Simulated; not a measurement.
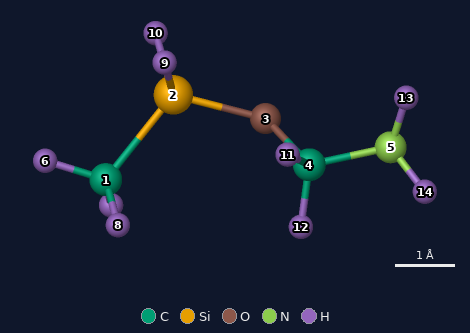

The input geometry (ball-and-stick view, seen at a tilt; atoms are numbered from 1 in the order of the input).

**Molecular dynamics, with input and output: C2H9NOSi (part 1 of 2)**

System: C2H9NOSi.
Method: RKS r2SCAN-d4/def2-SVP.

The geometry comes from this level: PBE0-D4/def2-TZVP. Figures and captions count atoms from 1; the log counts them from 0 in places.

### The program's output
```
Functional definition: r2SCAN
  name "r2SCAN"
  cite "Furness, Kaplan, Ning, Perdew & Sun, J. Phys. Chem. Lett. 11, 8208 (2020) doi:10.1021/acs.jpclett.0c02405"
  cite "Furness, Kaplan, Ning, Perdew & Sun, J. Phys. Chem. Lett. 11, 9248 (2020) doi:10.1021/acs.jpclett.0c03077"
  parent r2scan
  parameter k0 = 0.174
  parameter k1 = 0.065
  parameter a1 = 4.9479
  exchange = r2scan_x(k0 = k0, k1 = k1, a1 = a1)
  correlation = r2scan_c
1349 factors; their error is unknown
mean field evaluation 1: about -13613.8534 eV, gradient 7.3e1 eV
mean field evaluation 2: about -13598.7421 eV, gradient 1.1e2 eV
mean field evaluation 4: about -13625.3665 eV, gradient 7.0e0 eV
mean field evaluation 8: about -13625.3918 eV, gradient 2.9e-1 eV
mean field evaluation 16: about -13625.3919 eV, gradient 1.6e-5 eV
mean field -13625.39194140 eV, -500.7239182242 hartree, gradient 1.6e-5 eV, S^2 0.000000; 0 other end points of the search recorded, 0 dependent functions left out
the calculation of the forces begins
reference -13625.39195262 eV, -500.7239186364 hartree; 25, 25 occupied and 94, 94 virtual orbitals, 1349 factors
md step     0: t =     0.00 fs  T =   700.0 K  F+E_penalty+E_count = -13625.45885108 eV  E_kin = 1.085784 eV  conserved = -13624.37306709 eV  (28 SCF iters)
these checks for a lower state are left out or cut short: starts, cluster_reference, orbital_swaps, neighbouring_geometries, increment
1349 factors; their error is unknown
mean field -13625.31231333 eV, -500.7209919465 hartree, gradient 1.2e-5 eV, S^2 0.000000; 0 other end points of the search recorded, 0 dependent functions left out
the calculation of the forces begins
reference -13625.31232460 eV, -500.7209923607 hartree; 25, 25 occupied and 94, 94 virtual orbitals, 1349 factors
md step     1: t =     1.00 fs  T =   651.8 K  F+E_penalty+E_count = -13625.37921050 eV  E_kin = 1.010983 eV  conserved = -13624.36822878 eV  (30 SCF iters, 3 dispersion substeps)
[... from here on the SCF iterations and repeated set-up lines of each step are left out, up to the last step ...]
md step     2: t =     2.00 fs  T =   531.5 K  F+E_penalty+E_count = -13625.18501961 eV  E_kin = 0.824478 eV  conserved = -13624.36055944 eV  (31 SCF iters, 3 dispersion substeps)
md step     3: t =     3.00 fs  T =   405.8 K  F+E_penalty+E_count = -13624.98727372 eV  E_kin = 0.629480 eV  conserved = -13624.35785825 eV  (31 SCF iters, 3 dispersion substeps)
md step     4: t =     4.00 fs  T =   307.1 K  F+E_penalty+E_count = -13624.83307998 eV  E_kin = 0.476272 eV  conserved = -13624.35695288 eV  (31 SCF iters, 3 dispersion substeps)
md step     5: t =     5.00 fs  T =   246.1 K  F+E_penalty+E_count = -13624.73736033 eV  E_kin = 0.381797 eV  conserved = -13624.35581860 eV  (31 SCF iters, 3 dispersion substeps)
md step     6: t =     6.00 fs  T =   231.5 K  F+E_penalty+E_count = -13624.71480702 eV  E_kin = 0.359042 eV  conserved = -13624.35616389 eV  (31 SCF iters, 3 dispersion substeps)
md step     7: t =     7.00 fs  T =   259.2 K  F+E_penalty+E_count = -13624.76011694 eV  E_kin = 0.402121 eV  conserved = -13624.35859448 eV  (31 SCF iters, 3 dispersion substeps)
md step     8: t =     8.00 fs  T =   307.2 K  F+E_penalty+E_count = -13624.83781422 eV  E_kin = 0.476493 eV  conserved = -13624.36220508 eV  (31 SCF iters, 3 dispersion substeps)
md step     9: t =     9.00 fs  T =   342.6 K  F+E_penalty+E_count = -13624.89555629 eV  E_kin = 0.531446 eV  conserved = -13624.36537801 eV  (31 SCF iters, 3 dispersion substeps)
md step    10: t =    10.00 fs  T =   340.3 K  F+E_penalty+E_count = -13624.89157960 eV  E_kin = 0.527908 eV  conserved = -13624.36539689 eV  (31 SCF iters, 3 dispersion substeps)
md step    11: t =    11.00 fs  T =   307.7 K  F+E_penalty+E_count = -13624.83586021 eV  E_kin = 0.477274 eV  conserved = -13624.36079768 eV  (31 SCF iters, 3 dispersion substeps)
md step    12: t =    12.00 fs  T =   286.4 K  F+E_penalty+E_count = -13624.79902518 eV  E_kin = 0.444300 eV  conserved = -13624.35743457 eV  (31 SCF iters, 3 dispersion substeps)
md step    13: t =    13.00 fs  T =   304.9 K  F+E_penalty+E_count = -13624.82914512 eV  E_kin = 0.472931 eV  conserved = -13624.35947481 eV  (31 SCF iters, 3 dispersion substeps)
md step    14: t =    14.00 fs  T =   346.0 K  F+E_penalty+E_count = -13624.89590402 eV  E_kin = 0.536734 eV  conserved = -13624.36309420 eV  (31 SCF iters, 3 dispersion substeps)
md step    15: t =    15.00 fs  T =   377.4 K  F+E_penalty+E_count = -13624.94407989 eV  E_kin = 0.585341 eV  conserved = -13624.36345879 eV  (31 SCF iters, 3 dispersion substeps)
md step    16: t =    16.00 fs  T =   389.9 K  F+E_penalty+E_count = -13624.96100144 eV  E_kin = 0.604769 eV  conserved = -13624.36185207 eV  (31 SCF iters, 3 dispersion substeps)
md step    17: t =    17.00 fs  T =   390.7 K  F+E_penalty+E_count = -13624.96176134 eV  E_kin = 0.605959 eV  conserved = -13624.36239230 eV  (31 SCF iters, 3 dispersion substeps)
md step    18: t =    18.00 fs  T =   373.2 K  F+E_penalty+E_count = -13624.93562115 eV  E_kin = 0.578920 eV  conserved = -13624.36429561 eV  (30 SCF iters, 3 dispersion substeps)
md step    19: t =    19.00 fs  T =   329.6 K  F+E_penalty+E_count = -13624.86323788 eV  E_kin = 0.511292 eV  conserved = -13624.36051553 eV  (31 SCF iters, 3 dispersion substeps)
md step    20: t =    20.00 fs  T =   299.1 K  F+E_penalty+E_count = -13624.80750028 eV  E_kin = 0.463874 eV  conserved = -13624.35312250 eV  (31 SCF iters, 3 dispersion substeps)
md step    21: t =    21.00 fs  T =   337.9 K  F+E_penalty+E_count = -13624.86953872 eV  E_kin = 0.524096 eV  conserved = -13624.35593573 eV  (31 SCF iters, 3 dispersion substeps)
md step    22: t =    22.00 fs  T =   424.3 K  F+E_penalty+E_count = -13625.01084961 eV  E_kin = 0.658210 eV  conserved = -13624.36438892 eV  (30 SCF iters, 3 dispersion substeps)
md step    23: t =    23.00 fs  T =   487.3 K  F+E_penalty+E_count = -13625.10921570 eV  E_kin = 0.755842 eV  conserved = -13624.36668261 eV  (31 SCF iters, 3 dispersion substeps)
md step    24: t =    24.00 fs  T =   497.9 K  F+E_penalty+E_count = -13625.12191567 eV  E_kin = 0.772235 eV  conserved = -13624.36472651 eV  (31 SCF iters, 3 dispersion substeps)
md step    25: t =    25.00 fs  T =   471.2 K  F+E_penalty+E_count = -13625.07668054 eV  E_kin = 0.730815 eV  conserved = -13624.36266730 eV  (31 SCF iters, 3 dispersion substeps)
md step    26: t =    26.00 fs  T =   430.7 K  F+E_penalty+E_count = -13625.01049593 eV  E_kin = 0.668064 eV  conserved = -13624.36091686 eV  (31 SCF iters, 3 dispersion substeps)
md step    27: t =    27.00 fs  T =   396.8 K  F+E_penalty+E_count = -13624.95449201 eV  E_kin = 0.615489 eV  conserved = -13624.35908550 eV  (31 SCF iters, 3 dispersion substeps)
md step    28: t =    28.00 fs  T =   386.7 K  F+E_penalty+E_count = -13624.93646592 eV  E_kin = 0.599790 eV  conserved = -13624.35832622 eV  (31 SCF iters, 3 dispersion substeps)
md step    29: t =    29.00 fs  T =   404.6 K  F+E_penalty+E_count = -13624.96548065 eV  E_kin = 0.627516 eV  conserved = -13624.36125755 eV  (31 SCF iters, 3 dispersion substeps)
md step    30: t =    30.00 fs  T =   423.6 K  F+E_penalty+E_count = -13624.99796221 eV  E_kin = 0.657096 eV  conserved = -13624.36593596 eV  (31 SCF iters, 3 dispersion substeps)
md step    31: t =    31.00 fs  T =   407.8 K  F+E_penalty+E_count = -13624.97002046 eV  E_kin = 0.632527 eV  conserved = -13624.36440185 eV  (31 SCF iters, 3 dispersion substeps)
md step    32: t =    32.00 fs  T =   362.5 K  F+E_penalty+E_count = -13624.89458830 eV  E_kin = 0.562277 eV  conserved = -13624.36097838 eV  (31 SCF iters, 3 dispersion substeps)
md step    33: t =    33.00 fs  T =   312.3 K  F+E_penalty+E_count = -13624.81453022 eV  E_kin = 0.484377 eV  conserved = -13624.36041388 eV  (31 SCF iters, 3 dispersion substeps)
md step    34: t =    34.00 fs  T =   266.0 K  F+E_penalty+E_count = -13624.74011850 eV  E_kin = 0.412565 eV  conserved = -13624.35923376 eV  (31 SCF iters, 3 dispersion substeps)
md step    35: t =    35.00 fs  T =   231.7 K  F+E_penalty+E_count = -13624.68457164 eV  E_kin = 0.359338 eV  conserved = -13624.35818550 eV  (31 SCF iters, 3 dispersion substeps)
md step    36: t =    36.00 fs  T =   216.9 K  F+E_penalty+E_count = -13624.66040685 eV  E_kin = 0.336413 eV  conserved = -13624.35814188 eV  (30 SCF iters, 3 dispersion substeps)
md step    37: t =    37.00 fs  T =   226.8 K  F+E_penalty+E_count = -13624.67263909 eV  E_kin = 0.351717 eV  conserved = -13624.35630339 eV  (30 SCF iters, 3 dispersion substeps)
md step    38: t =    38.00 fs  T =   276.3 K  F+E_penalty+E_count = -13624.74797075 eV  E_kin = 0.428551 eV  conserved = -13624.35625696 eV  (30 SCF iters, 3 dispersion substeps)
md step    39: t =    39.00 fs  T =   356.9 K  F+E_penalty+E_count = -13624.87889472 eV  E_kin = 0.553539 eV  conserved = -13624.36408839 eV  (31 SCF iters, 3 dispersion substeps)
md step    40: t =    40.00 fs  T =   403.3 K  F+E_penalty+E_count = -13624.95493974 eV  E_kin = 0.625563 eV  conserved = -13624.37044774 eV  (31 SCF iters, 3 dispersion substeps)
md step    41: t =    41.00 fs  T =   366.7 K  F+E_penalty+E_count = -13624.89101097 eV  E_kin = 0.568855 eV  conserved = -13624.36565350 eV  (31 SCF iters, 3 dispersion substeps)
md step    42: t =    42.00 fs  T =   295.5 K  F+E_penalty+E_count = -13624.76605095 eV  E_kin = 0.458396 eV  conserved = -13624.35329198 eV  (31 SCF iters, 3 dispersion substeps)
md step    43: t =    43.00 fs  T =   295.5 K  F+E_penalty+E_count = -13624.76054811 eV  E_kin = 0.458327 eV  conserved = -13624.34982506 eV  (31 SCF iters, 3 dispersion substeps)
md step    44: t =    44.00 fs  T =   393.1 K  F+E_penalty+E_count = -13624.92138258 eV  E_kin = 0.609792 eV  conserved = -13624.36155340 eV  (31 SCF iters, 3 dispersion substeps)
md step    45: t =    45.00 fs  T =   492.6 K  F+E_penalty+E_count = -13625.08207747 eV  E_kin = 0.764015 eV  conserved = -13624.37112512 eV  (31 SCF iters, 3 dispersion substeps)
md step    46: t =    46.00 fs  T =   510.9 K  F+E_penalty+E_count = -13625.10181888 eV  E_kin = 0.792412 eV  conserved = -13624.36603547 eV  (31 SCF iters, 3 dispersion substeps)
md step    47: t =    47.00 fs  T =   480.6 K  F+E_penalty+E_count = -13625.04323453 eV  E_kin = 0.745392 eV  conserved = -13624.35804526 eV  (30 SCF iters, 3 dispersion substeps)
md step    48: t =    48.00 fs  T =   461.2 K  F+E_penalty+E_count = -13625.01219027 eV  E_kin = 0.715300 eV  conserved = -13624.36053909 eV  (30 SCF iters, 3 dispersion substeps)
md step    49: t =    49.00 fs  T =   442.6 K  F+E_penalty+E_count = -13624.98209151 eV  E_kin = 0.686534 eV  conserved = -13624.36256758 eV  (31 SCF iters, 3 dispersion substeps)
these checks for a lower state are left out or cut short: starts, cluster_reference, orbital_swaps, neighbouring_geometries, increment
1349 factors; their error is unknown
mean field -13624.85487293 eV, -500.7041813218 hartree, gradient 1.2e-5 eV, S^2 0.000000; 0 other end points of the search recorded, 0 dependent functions left out
the calculation of the forces begins
reference -13624.85488473 eV, -500.7041817556 hartree; 25, 25 occupied and 94, 94 virtual orbitals, 1349 factors
1349 factors; their error is unknown
mean field evaluation 416: about -13624.9221 eV, gradient 1.8e0 eV
mean field -13624.85487293 eV, -500.7041813218 hartree, gradient 1.6e-5 eV, S^2 0.000000; 1 other end points of the search recorded, 0 dependent functions left out
the calculation of the forces begins
reference -13624.85488473 eV, -500.7041817556 hartree; 25, 25 occupied and 94, 94 virtual orbitals, 1349 factors
md step    50: t =    50.00 fs  T =   407.0 K  F+E_penalty+E_count = -13624.92129949 eV  E_kin = 0.631298 eV  conserved = -13624.36022490 eV  (29 SCF iters, 3 dispersion substeps)
```

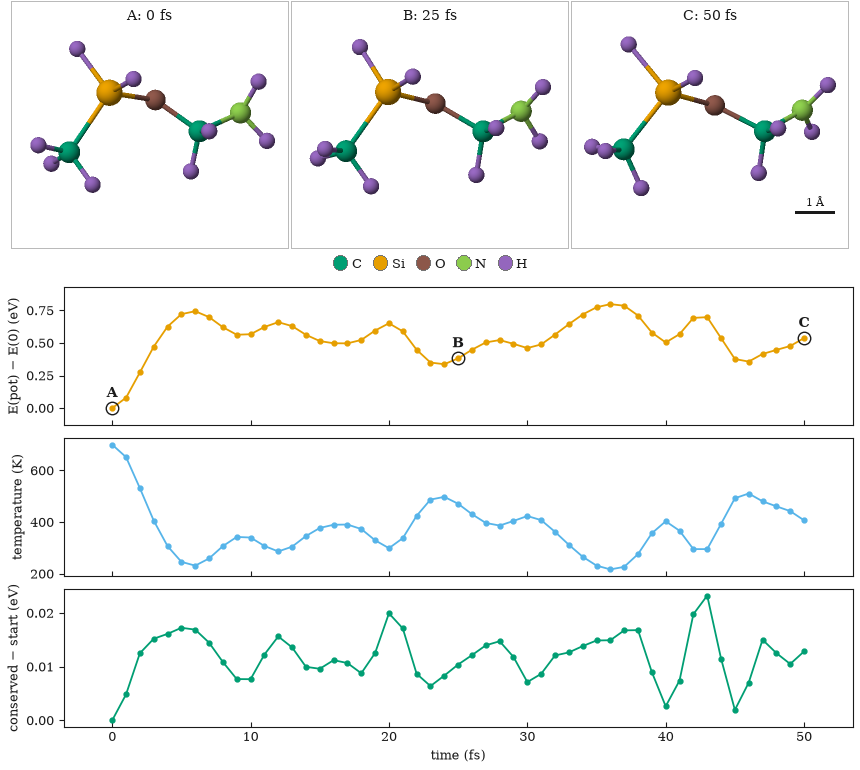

Frames of the molecular dynamics (ball-and-stick, seen at a tilt) above the curves, on which the letters mark them. The trajectory kept here has 51 frames over 50 fs. The temperature starts at 700 K, ranges from 217 to 700 K and averages 374 K over the second half. The potential energy ends 0.538 eV above its first value. The conserved quantity stays within 0.023 eV. After an unweighted best fit of the last frame on the first, the root-mean-square displacement is 0.34 Å, and H7 has moved furthest (0.55 Å).

Time and hardware: the run behind this (14 atoms in its input) took 64 s (wall time) on 4 threads of Intel Xeon Platinum 8488C. Command: `dft run in.yaml --threads 4 --pin off --events-out ev --progress --plain --max-ram 10444MiB`. The host was shared, so the time is rough. The program was a development build.
